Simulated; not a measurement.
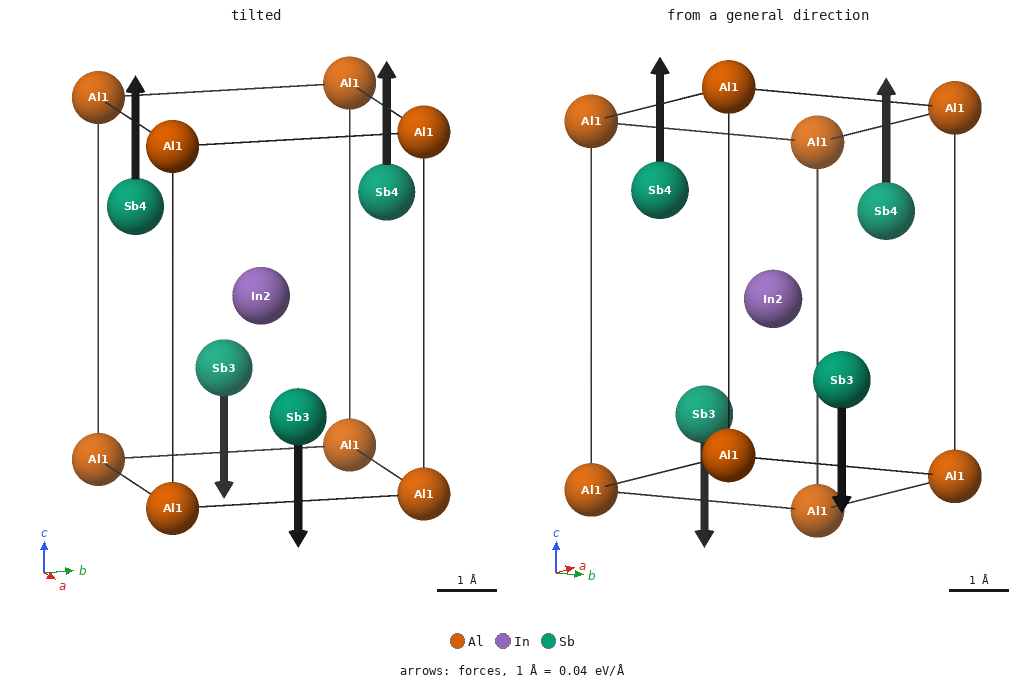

A spheres-only rendering, viewed slightly off an axis and from a general direction. The parallelepiped is the simulation cell. The arrows are the computed forces on the atoms.

System: AlInSb2. Computational set-up: unnamed code, DFT PBE, scalar-relativistic, plane waves, PAW, a basis cut at 420 eV, 8×8×6 k-mesh, Gaussian smearing of 0.05 eV, no spin polarisation.

Question: Is the structure at a minimum of the energy?

Answer: No. The atoms still feel forces of up to about 0.074 eV/Å, above a usual threshold of 0.01 to 0.03 eV/Å.

Question: Which atom feels the largest force?

Answer: Sb3 and Sb4, about 0.074 eV/Å.

The cell started as a structure listed in the Materials Project. Earlier steps of the study may have refined or changed the cell and positions. It was the input of a calculation with the program.

The PBE single point behind this (4 atoms in its input) needed 49 s of wall time on one thread of Arm Neoverse N1. The host was shared, so the time is rough. The program was a development build.
